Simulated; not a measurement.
# The crystal structure of ZrCu

ZrCu (space group Pm3̄m, No. 221), a = 3.225 Å. This is the relaxed structure, by PBEsol.

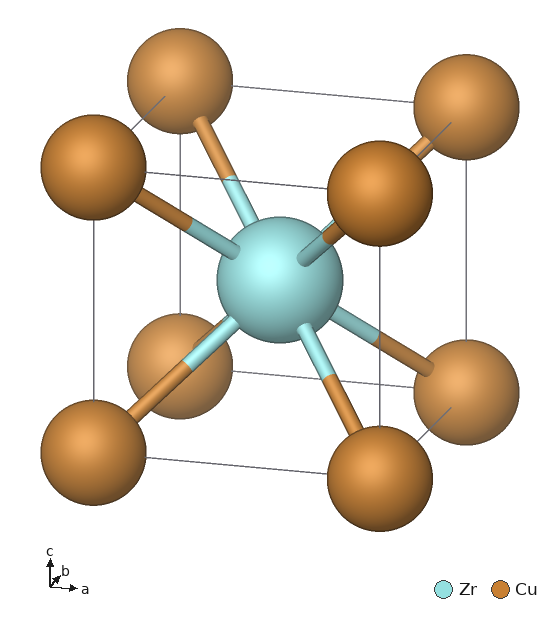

Thin lines mark the conventional cell.

Around each Zr lie eight Cu and six Zr, eight at 2.79 Å and six at 3.23 Å. Each Cu has eight Zr neighbours, 2.79 Å away, at the corners of a regular cube.

With 1 formula unit in a cell of 33.5 Å³ the density is 7.66 g/cm³.

Run time: 7.1 s on 4 threads of Arm Neoverse V1, shared host (cell relaxation, PBEsol, ZrCu, 2 atoms, k-mesh 16×16×16, cutoff 420 eV).
